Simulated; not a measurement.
## Kohn anomalies in CaSi2 (P-3m1)

Wanted: frequencies of CaSi2 (P-3m1) solved wavevector by wavevector at several smearings. The first relaxation steps of the session are not shown, so no cell shown is the starting entry, unless a step says so.

Program: an electronic-structure code. Level of theory: DFT PBEsol, scalar-relativistic, plane waves, PAW. Results are calculated unless marked as measured.

### 1. The cell after earlier relaxation steps

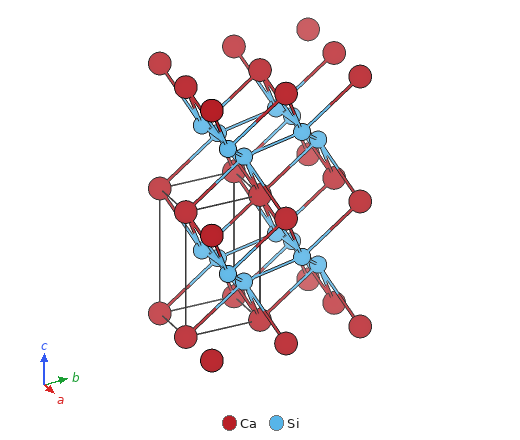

Start, viewed slightly off an axis; calcium red, silicon blue. 2×2×2 cells are drawn. Bonds to atoms that aren't drawn are left out. Some periodic images of atoms are drawn too.

### 2. Tight relaxation

Residual forces and stress shift phonon frequencies, so the cell is relaxed again, with tight thresholds and the mesh and smearing of this input. Earlier relaxation steps are not shown.

Contents of input.yaml:

```yaml
crystal:
  lattice:
    - [3.8762508997, 0.0, 0.0]
    - [-1.9381254498, 3.3569317506, 0.0]
    - [0.0, 0.0, 4.7911724619]
  atoms:
    - { symbol: Ca, position: [0.0, 0.0, 0.0] }
    - { symbol: Si, position: [0.3333333333, 0.6666666667, 0.4149805636] }
    - { symbol: Si, position: [0.6666666667, 0.3333333333, 0.5850194364] }
kpoints:
  mp_grid: { grid: [9, 9, 6] }
hamiltonian:
  xc: pbesol
scf:
  occupations: { method: methfessel_paxton, width: 0.2 }
output:
  forces: true
  stress: true
  eigenvalues: true
relax:
  adjacent_minimum: "off"
  f_tol: 0.001
  max_steps: 60
  cell: { stress_tol: 0.01 }
```

On the command line:

```console
$ dft run input.yaml --threads 4 --pin off --max-ram 8192MiB --backend cpu --events-out ev --progress --plain --runs-dir out
```

Numbers of over 12 decimals in the logs are rounded to 6 here.

Log:

```text
[the first part of the log is left out]
  E_paw        = -1834.492811  (= ΣΔE_a)
  E_vpaw       = -69.588779  (= ΣTr[D̂ρ^β])
  E_aug_tail   = 0.000007  (compensation charges beyond the density's cutoff)
  E_ewald      = -909.795612
  E_core_change = 0.181916  (= ΣΔE_core)
  E_smearing   = -0.003274  (= −TS)
  E_closure    = -0.000000  (closes the sum)
  Σ components = -3037.951380   (vs F -3037.951380, Δ=0.00e0)
--- Forces (eV/Å), atoms counted from 1 ---
  atom   1  Ca     0.00000000     0.00000000     0.00000000
  atom   2  Si     0.00000000    -0.00000000    -0.00079489
  atom   3  Si    -0.00000000     0.00000000     0.00079489
  max |Σ_I F_I| component: 9.25e-18 eV/Å
--- Stress (GPa, compression-positive) ---
        0.004227      -0.000000       0.000000
       -0.000000       0.004227       0.000000
       -0.000000       0.000000       0.007109
  P = ⅓ Tr σ = 0.0052 GPa (0.052 kbar)
--- Band table (eV; the first three rows and the last of 62) ---
  k-point 0: bands = ["-32.6293", "-13.8498", "-13.6700", "-13.6700", "-3.4825", "4.2816", "6.3105", "6.5622", "6.5622", "9.3981", "10.2603", "10.2603", "11.5616"]
  k-point 1: bands = ["-32.6292", "-13.8564", "-13.6697", "-13.6697", "-3.3935", "3.5136", "6.6363", "6.6363", "7.2904", "9.4667", "9.7808", "9.7808", "11.4787"]
  k-point 2: bands = ["-32.6290", "-13.8694", "-13.6692", "-13.6692", "-3.1995", "2.5711", "6.8068", "6.8068", "8.8738", "9.2268", "9.2268", "9.6276", "10.8744"]
  k-point 61: bands = ["-32.6155", "-13.8334", "-13.7685", "-13.7685", "-0.0668", "-0.0668", "3.3211", "5.6507", "5.6507", "9.0229", "11.4743", "11.4743", "12.5526"]
--- Relaxed structure (2 steps of the walk, 2 accepted, 1 SCFs on fresh bases) ---
  F+E_penalty+E_count = -3037.95137957 eV   max|allowed force component| = 7.949e-4 eV/Å   (the final SCF, on the basis selected at the relaxed cell)
  cell:  # Å, volume = 62.3546 Å³
    - [3.875994, -2.8865661913838424e-11, 0]
    - [-1.937997, 3.356709, 0]
    - [0, 0, 4.792609]
  atoms:
    - { symbol: Ca, position: [0, 0, 0] }
    - { symbol: Si, position: [0.333333, 0.666667, 0.414959] }
    - { symbol: Si, position: [0.666667, 0.333333, 0.585041] }
```

It took 2.2 s on 4 threads of Arm Neoverse V2, shared host; peak memory 0.37 GiB; 7.8 s of CPU time.

Little changed from the start: no atom moved by 0.005 Å and no cell edge by 0.1 %.

This step gave:

```yaml
pressure: 0.005187 GPa
volume_per_atom: 20.78 Å³
metallic_on_mesh: yes
gap_on_the_k_mesh: 0 eV
```

The largest force is now 7.9e-4 eV/Å and the largest stress component 0.0071 GPa, small enough for phonons.

### 3. Wavevectors along a line: Fermi–Dirac smearing of 0.1 eV

The smearing blurs the Fermi surface that screens the phonons; a Fermi–Dirac width is an electronic temperature.

Contents of input.yaml:

```yaml
crystal:
  lattice:
    - [3.8759938627, 0.0, 0.0]
    - [-1.9379969313, 3.35670915, 0.0]
    - [0.0, 0.0, 4.7926089895]
  atoms:
    - { symbol: Ca, position: [0.0, 0.0, 0.0] }
    - { symbol: Si, position: [0.3333333333, 0.6666666667, 0.4149587504] }
    - { symbol: Si, position: [0.6666666667, 0.3333333333, 0.5850412496] }
kpoints:
  mp_grid: { grid: [12, 12, 9] }
hamiltonian:
  xc: pbesol
scf:
  occupations: { method: fermi_dirac, width: 0.1 }
output:
  eigenvalues: true
phonons:
  method: dfpt
  qpoints:
    - [0, 0, 0]
    - [0.083333333, 0.0, 0.0]
    - [0.166666667, 0.0, 0.0]
    - [0.25, 0.0, 0.0]
    - [0.333333333, 0.0, 0.0]
    - [0.416666667, 0.0, 0.0]
    - [0.5, 0.0, 0.0]
```

Log:

```text
The run solves and reports these wavevectors of phonons.qpoints, in the list's order, at another value: [0.083333333, 0.0, 0.0] as [0.083333, 0.0, 0.0], [0.166666667, 0.0, 0.0] as [0.166667, 0.0, 0.0], [0.333333333, 0.0, 0.0] as [0.333333, 0.0, 0.0], [0.416666667, 0.0, 0.0] as [0.416667, 0.0, 0.0].
[...]
Crystal: 3 atoms, lattice volume = 62.355 Å³
Basis set: ecut = 420 eV, 1241 PW (Γ), exchange–correlation on 54×54×72 points (8 copies of the dense FFT grid, shifted against one another)
Bands: 13, of which v1, the nominal top of the filled ones, is band 9 counted from 1 (8 counted from 0)
Symmetry: 12 space group operations
k-points: 143 of 1296
[...]
SCF iter   1: F=—  HF=-3037.962551 eV  |F-HF|=—  |Δ(HF+E_count)|=         —  Δρ=4.92e-3  dr2=2.22e-2  ethr=1.77e-3  ⟨swp⟩=7.0  Hψ=13252  notcnv=0
[...]
SCF iter   9: F=-3037.955943 eV  HF=-3037.955943 eV  |F-HF|=9.09e-13  |Δ(HF+E_count)|=  1.77e-11  Δρ=5.62e-8  dr2=9.23e-13  ethr=1.00e-12  ⟨swp⟩=6.0  Hψ=7736  notcnv=0
the search or the solves at the SCF's close seem to have found levels that the self-consistency loop had missed (the run counts 1). By its estimate they hold under 1e-12 electrons; where the run keeps them, the occupations were computed again with them
SCF 1 converged in 9 iterations: F = -3037.955943 eV  dr2 = 9.23e-13
[...]
NSCF: frozen V_eff on 143 k-points
WARN: eigensolver did not converge in 12 slots of this pass, the one above among them; of largest residual over every band (k=15): 1 band(s) unlocked (lowest unlocked band 12, counted from 0; max residual 3.02e-3 eV among the unlocked bands, 3.02e-3 eV over every band); of lowest unlocked band (k=1): band 12
[...]
DFPT response loops at q = (0, 0, 0) (fractional): preconditioner auto → Kerker (q_TF=auto, 2.218 Å⁻¹) (partly filled bands, converged f_vac=0.000); β = 1.00, the filter's whole step (`scf.mixing.beta` (0.50) is not read by the response loops under this deck's `scf.mixing.preconditioner`; to damp them name `kerker` or `kerker_dos`, under which they read `scf.mixing.beta`, and type it under 1.00, their step now; both keys bind the ground state too); Broyden in place of MSR1
[...]
SCF converged after 9 iterations
Free energy (F): -3037.955943 eV
[...]
Internal energy: -3037.935249 eV  (E = F + TS)
E sigma→0 (E₀):  -3037.945596 eV
Entropy (-TS):   -0.020694 eV (-6.898 meV/atom)
Fermi energy:    8.246941 eV
[...]
--- Band table (eV; the first three rows and the last of 143) ---
  k-point 0: bands = [... 5 lower, 4.2823, 6.3139, 6.5590, 6.5590, 9.3939, 10.2562, 10.2562, 11.5652]
  k-point 1: bands = [... 5 lower, 3.8671, 6.5928, 6.5928, 6.8232, 9.4253, 9.9935, 9.9935, 11.6604]
  k-point 2: bands = [... 5 lower, 3.1632, 6.6847, 6.6847, 7.8105, 9.5105, 9.5693, 9.5693, 11.2701]
  k-point 142: bands = [... 5 lower, -0.0708, 3.2992, 5.6678, 5.6678, 9.0738, 11.4462, 11.4462, 12.5031]
--- Phonons (Γ-DFPT): 4 representative perturbations + reference (Σ response iterations 12) ---
  ASR residual: 7.625e-5 → 0.000e0 eV/Å²; symmetrization residual: 3.349e-6 eV/Å²
  ASR residual per site (eV/Å²): 7.62e-5 2.68e-5 2.68e-5
  Γ frequencies (cm⁻¹): 0.00 0.00 0.00 187.34 187.34 218.65 291.72 437.03 437.03
  non-analytic LO–TO correction: not included (Born effective charges unavailable; polar crystals: no LO–TO splitting at Γ)
--- Phonons (arbitrary-q DFPT): 7 explicit q-points ---
  q = [0, 0, 0] (of the zone-centre solve; hermiticity 6.31e-7, symmetrization 1.39e-11): -0.00 -0.00 0.00 187.34 187.34 218.65 291.72 437.03 437.03
  q = [0.083333, 0, 0] (4 solved perturbations in 3996 linear systems a pass and spin channel, the states on 1296 of 1296 k-point pairs; hermiticity 1.40e-7, symmetrization 1.23e-11): 31.69 33.31 62.35 184.96 186.77 215.84 294.05 435.65 436.16
[...]
sum rule: each row above includes the acoustic sum rule's correction from the zone centre's row sums; it moved no ω² by more than (0.72 cm⁻¹)²
```

It took 5.3 min on 4 threads; peak memory 2.5 GiB.

Each wavevector solved by linear response. Frequency against |q| along the line; 7 of 9 lines:

| \|q\| along the line (Å⁻¹) | mode 1 (cm⁻¹) | mode 2 (cm⁻¹) | mode 3 (cm⁻¹) | mode 4 (cm⁻¹) | mode 5 (cm⁻¹) | mode 6 (cm⁻¹) | mode 7 (cm⁻¹) |
| --- | --- | --- | --- | --- | --- | --- | --- |
| 0.000 | 0 | 0 | 0 | 187 | 187 | 219 | 292 |
| 0.156 | 31.7 | 33.3 | 62.4 | 185 | 187 | 216 | 294 |
| 0.312 | 62.5 | 67.8 | 120 | 180 | 186 | 211 | 299 |
| 0.468 | 90.8 | 96.2 | 157 | 181 | 183 | 207 | 308 |
| 0.624 | 116 | 119 | 145 | 176 | 194 | 216 | 324 |
| 0.780 | 130 | 137 | 140 | 167 | 184 | 236 | 349 |
| 0.936 | 124 | 150 | 153 | 157 | 174 | 243 | 374 |

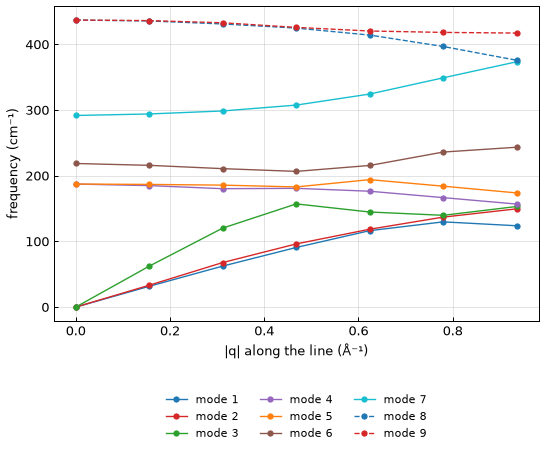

Frequency against |q| along the line.

### 4. Phonons along a line: Fermi–Dirac smearing of 0.25 eV

The smearing blurs the Fermi surface that screens the phonons; a Fermi–Dirac width is an electronic temperature.

Edit input.yaml of step 3 so:

```diff
@@ -14,3 +14,3 @@
 scf:
-  occupations: { method: fermi_dirac, width: 0.1 }
+  occupations: { method: fermi_dirac, width: 0.25 }
 output:
```

Wider smearing eases the sum over k-points of a metal but moves the result away from its zero-temperature value.

Log:

```text
band count auto-derived: 14 (N_el = 18.0; filled up to band 9; 13 by the electrons, moments and atoms)
[...]
Crystal: 3 atoms, lattice volume = 62.355 Å³
Basis set: ecut = 420 eV, 1241 PW (Γ), exchange–correlation on 54×54×72 points (8 copies of the dense FFT grid, shifted against one another)
Bands: 14, of which v1, the nominal top of the filled ones, is band 9 counted from 1 (8 counted from 0)
Symmetry: 12 space group operations
k-points: 143 of 1296
[...]
SCF iter   1: F=—  HF=-3038.022057 eV  |F-HF|=—  |Δ(HF+E_count)|=         —  Δρ=4.68e-3  dr2=1.64e-2  ethr=1.77e-3  ⟨swp⟩=7.4  Hψ=31551  notcnv=0
automatic band count: the SCF goes on with 19 bands, as 14 were too few: they end inside the smearing window of the response
[...]
SCF iter   2: F=—  HF=-3038.018896 eV  |F-HF|=—  |Δ(HF+E_count)|=   3.16e-3  Δρ=2.99e-3  dr2=7.64e-3  ethr=9.13e-5  ⟨swp⟩=1.0  Hψ=3866  notcnv=0
[...]
SCF iter   9: F=-3038.016924 eV  HF=-3038.016924 eV  |F-HF|=4.55e-13  |Δ(HF+E_count)|=  9.32e-11  Δρ=1.11e-7  dr2=4.22e-12  ethr=1.00e-12  ⟨swp⟩=4.0  Hψ=11519  notcnv=0
SCF 1 converged in 9 iterations: F = -3038.016924 eV  dr2 = 4.22e-12
[...]
SCF converged after 9 iterations
Free energy (F): -3038.016924 eV
[...]
Internal energy: -3037.858083 eV  (E = F + TS)
E sigma→0 (E₀):  -3037.937504 eV
Entropy (-TS):   -0.158841 eV (-52.947 meV/atom)
Fermi energy:    8.224144 eV
[...]
--- Band table (eV; the first three rows and the last of 143) ---
  k-point 0: bands = [... 5 lower, 4.2731, 6.2963, 6.5710, 6.5710, 9.4070, 10.2742, 10.2742, 11.5607, ... 6 higher]
  k-point 1: bands = [... 5 lower, 3.8564, 6.6052, 6.6052, 6.8070, 9.4387, 10.0076, 10.0076, 11.6510, ... 6 higher]
  k-point 2: bands = [... 5 lower, 3.1509, 6.6980, 6.6980, 7.7955, 9.5245, 9.5801, 9.5801, 11.2600, ... 6 higher]
  k-point 142: bands = [... 5 lower, -0.0575, 3.3200, 5.6549, 5.6549, 9.0736, 11.4436, 11.4436, 12.4968, ... 6 higher]
[...]
ASR residual: 9.277e-4 → 0.000e0 eV/Å²; symmetrization residual: 1.796e-6 eV/Å²
  ASR residual per site (eV/Å²): 9.28e-4 7.20e-5 7.20e-5
  Γ frequencies (cm⁻¹): 0.00 0.00 0.00 187.21 187.21 218.10 286.58 431.90 431.90
[...]
--- Phonons (arbitrary-q DFPT): 7 explicit q-points ---
[...]
```

The job ended after 6.5 min (4 threads; peak memory 3 GiB).

Each wavevector solved by linear response. The frequency by |q| along the line; 7 of 9 lines:

| \|q\| along the line (Å⁻¹) | mode 1 (cm⁻¹) | mode 2 (cm⁻¹) | mode 3 (cm⁻¹) | mode 4 (cm⁻¹) | mode 5 (cm⁻¹) | mode 6 (cm⁻¹) | mode 7 (cm⁻¹) |
| --- | --- | --- | --- | --- | --- | --- | --- |
| 0.000 | 0 | 0 | 0 | 187 | 187 | 218 | 287 |
| 0.156 | 30.8 | 32.9 | 61.5 | 185 | 187 | 215 | 288 |
| 0.312 | 60.8 | 66.0 | 119 | 179 | 185 | 210 | 292 |
| 0.468 | 88.9 | 94.5 | 155 | 177 | 182 | 205 | 303 |
| 0.624 | 115 | 117 | 142 | 174 | 193 | 212 | 321 |
| 0.780 | 127 | 135 | 137 | 164 | 183 | 232 | 345 |
| 0.936 | 120 | 148 | 150 | 154 | 174 | 238 | 367 |

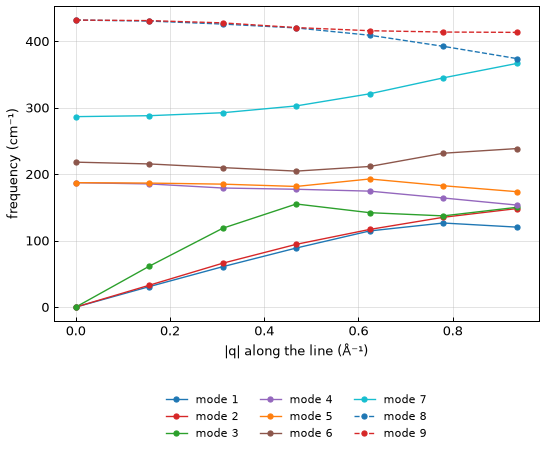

Frequency, plotted against |q| along the line.

Against step 3 (now smearing width 0.25 eV), the free energy moves by -20.3 meV an atom.

### 5. Wavevectors along a line: Fermi–Dirac smearing of 0.04 eV

Each wavevector is solved by itself, so no interpolation smooths a dip of the branch.

Edit input.yaml of step 4 so:

```diff
@@ -14,3 +14,3 @@
 scf:
-  occupations: { method: fermi_dirac, width: 0.25 }
+  occupations: { method: fermi_dirac, width: 0.04 }
 output:
```

Narrower smearing comes nearer the zero-temperature value but asks more of the mesh.

Log:

```text
[...]
Crystal: 3 atoms, lattice volume = 62.355 Å³
Basis set: ecut = 420 eV, 1241 PW (Γ), exchange–correlation on 54×54×72 points (8 copies of the dense FFT grid, shifted against one another)
Bands: 13, of which v1, the nominal top of the filled ones, is band 9 counted from 1 (8 counted from 0)
Symmetry: 12 space group operations
k-points: 143 of 1296
[...]
SCF iter   1: F=—  HF=-3037.954591 eV  |F-HF|=—  |Δ(HF+E_count)|=         —  Δρ=4.96e-3  dr2=2.35e-2  ethr=1.77e-3  ⟨swp⟩=7.2  Hψ=13654  notcnv=0
[...]
SCF iter   9: F=-3037.947473 eV  HF=-3037.947473 eV  |F-HF|=0.00e0  |Δ(HF+E_count)|=  1.91e-11  Δρ=7.19e-8  dr2=1.78e-12  ethr=1.00e-12  ⟨swp⟩=6.0  Hψ=7890  notcnv=0
[...]
SCF 1 converged in 9 iterations: F = -3037.947473 eV  dr2 = 1.78e-12
[...]
SCF converged after 9 iterations
Free energy (F): -3037.947473 eV
[...]
Internal energy: -3037.944147 eV  (E = F + TS)
E sigma→0 (E₀):  -3037.945810 eV
Entropy (-TS):   -0.003326 eV (-1.109 meV/atom)
Fermi energy:    8.249856 eV
[...]
--- Band table (eV; the first three rows and the last of 143) ---
  k-point 0: bands = [... 5 lower, 4.2843, 6.3178, 6.5564, 6.5564, 9.3910, 10.2523, 10.2523, 11.5665]
  k-point 1: bands = [... 5 lower, 3.8695, 6.5901, 6.5901, 6.8268, 9.4224, 9.9904, 9.9904, 11.6628]
  k-point 2: bands = [... 5 lower, 3.1659, 6.6818, 6.6818, 7.8139, 9.5074, 9.5670, 9.5670, 11.2726]
  k-point 142: bands = [... 5 lower, -0.0737, 3.2946, 5.6706, 5.6706, 9.0739, 11.4469, 11.4469, 12.5048]
[...]
ASR residual: 4.399e-5 → 0.000e0 eV/Å²; symmetrization residual: 3.242e-6 eV/Å²
  ASR residual per site (eV/Å²): 4.40e-5 2.21e-5 2.21e-5
  Γ frequencies (cm⁻¹): 0.00 0.00 0.00 187.11 187.11 218.70 293.94 436.39 436.39
[...]
--- Phonons (arbitrary-q DFPT): 7 explicit q-points ---
[...]
```

Wall time 5.1 min (4 threads); peak memory 2.4 GiB.

(Part 1 of 2 ends here.)

[Logs are printed without paths, hosts, clocks, repeated set-up lines and the standing remarks that a program may print on its own settings, such as how far it seeks lower states.]

[Hosts, paths, dates, database ids (printed as entryN), source tags and the programs' standing remarks are cut or masked in the printed files.]
